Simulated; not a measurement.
## LuPd3 (Pm-3m): heat capacity C_V against temperature, fitted and tested on a withheld row

System: LuPd3 (Pm-3m), 1 Lu and 3 Pd in the cell. Cell as run: a = 4.018, b = 4.018, c = 4.018 Å, angles 90.0, 90.0, 90.0°, 4 atoms. From the study “Lattice dynamics of LuPd3 (Pm-3m)”.

Method: DFT PBEsol, scalar-relativistic, plane waves, PAW. Settings shared by all rows: cutoff 420 eV, 12×12×12 k-mesh, 2×2×2 q-mesh, Methfessel-Paxton occupations, smearing width 0.2 eV. The program's warnings: eigensolver not converged. The q mesh stands for a supercell only 8.0 Å across, so branches between the solved wavevectors are rough. The phonon runs are without spin polarisation, although the cell has an odd electron count. Spin-orbit coupling is left out, which can matter for the heavy elements here. A phonon run warned that its eigensolver left some bands unconverged in a pass. These are harmonic frequencies at zero temperature: anharmonic shifts, linewidths and thermal expansion are left out.

Harmonic thermodynamic functions per atom, from the density of states. Interpolated from a 2×2×2 q mesh, rough between the solved points.

Results; the value marked ? is withheld:

```
temperature (K)  heat capacity C_V (J/mol-atom/K)
              0                              0.00
             50                              9.85
            100                             18.92
            200                             23.19
            300                             24.14
            400                             24.48
            500                                 ?
            600                             24.74
            700                             24.79
            800                             24.83
            900                             24.85
           1000                             24.87
```

What heat capacity C_V should the row at temperature = 500 K hold? Fit a suitable law to the other rows.

**Law.** At high temperature the harmonic heat capacity approaches 3R as C_V = 3R (1 − Θ²/20T² + b/T⁴), a parabola in 1/T², with Θ the second-moment Debye temperature. Only rows above 0.85 × 3R are used. In symbols, C_V = c0 + c1 w + c2 w², w = 10⁴/T², with heat capacity C_V in J/mol-atom/K.

**Fit.** Least squares on 8 rows gives c0 = 24.9433, c1 = -7.4492 and c2 = 1.7479.

```
temperature (K)         w  computed     fit  computed − fit
            200      0.25     23.19  23.190           0.000
            300   0.11111     24.14  24.137           0.003
            400    0.0625     24.48  24.485          -0.005
            600  0.027778     24.74  24.738           0.002
            700  0.020408     24.79  24.792          -0.002
            800  0.015625     24.83  24.827           0.003
            900  0.012346     24.85  24.852          -0.002
           1000      0.01     24.87  24.869           0.001
```

The intercept, 24.94, stands against 3R = 24.94 J/(mol K). From the linear term, Θ = √(−20 × 10⁴ c1 / c0) = 244 K.

**Prediction.** At temperature = 500 K, w = 0.04, so the law predicts 24.648 J/mol-atom/K. The computed value is 24.65 J/mol-atom/K, within one unit of its last digit of the prediction. The row lies between fitted rows, so this is an interpolation. The miss is of the size of the rounding of the printed values.

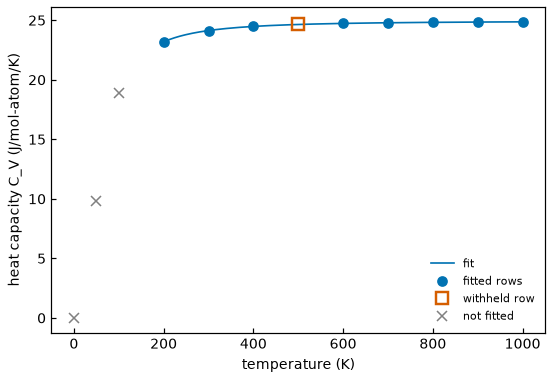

The rows, the fitted law and the withheld row.

Cost of the run (DFPT phonons, PBEsol, LuPd3, 4 atoms, k-mesh 12×12×12, cutoff 420 eV, q-mesh 2×2×2): 5 min of wall time on 8 threads of Arm Neoverse V1, shared host.

[Logs are printed without paths, hosts, clocks, repeated set-up lines and the standing remarks that a program may print on its own settings, such as how far it seeks lower states.]

[Hosts, paths, dates, database ids (printed as entryN), source tags and the programs' standing remarks are cut or masked in the printed files.]
